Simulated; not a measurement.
# Infrared spectrum of CsBr from first principles

CsBr (space group Pm3̄m, No. 221), with a = 4.286 Å. The modes were computed with PBE by linear response (a plane-wave cutoff of 420 eV and 8 × 8 × 8 k-points). Each line is drawn with a width of 4 cm⁻¹, chosen for the plot; the lines are those of transverse modes, and the longitudinal ones of polar modes lie higher.

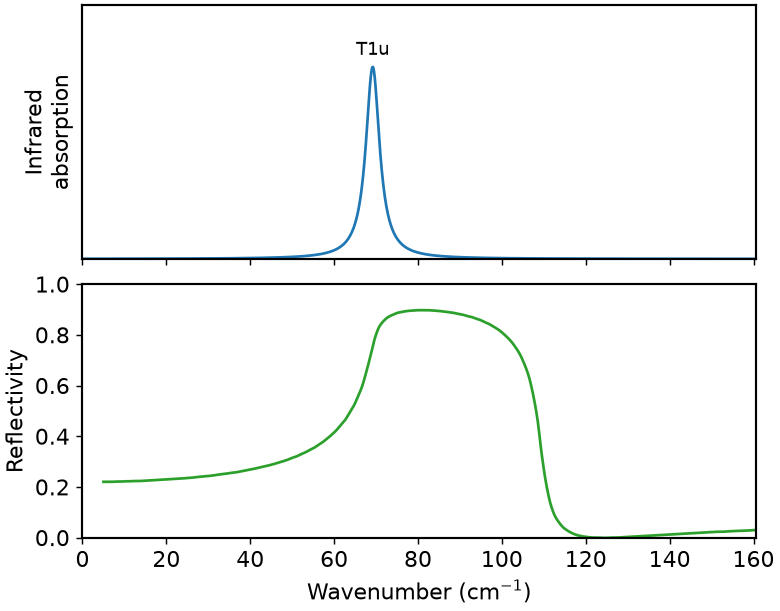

With two atoms in the primitive cell there are 3 optical modes. The two transverse ones lie at 69.2 cm⁻¹; the longitudinal one is lifted by its electric field. The vibrations raise the dielectric constant from 3.07 (electrons alone) to 7.66. By the Lyddane–Sachs–Teller relation the longitudinal partner of the single infrared mode then lies at 109 cm⁻¹. More than 80 % of the light is reflected from about 70 to 100 cm⁻¹: the reststrahlen band. The reflectivity treats each mode as an oscillator whose damping is assumed to be 2 % of its frequency.

The run (DFPT phonons, PBE, CsBr, 2 atoms, k-mesh 8×8×8, cutoff 420 eV) took 5.6 s on 4 threads of AMD EPYC 9R14 (Zen 4), shared host.
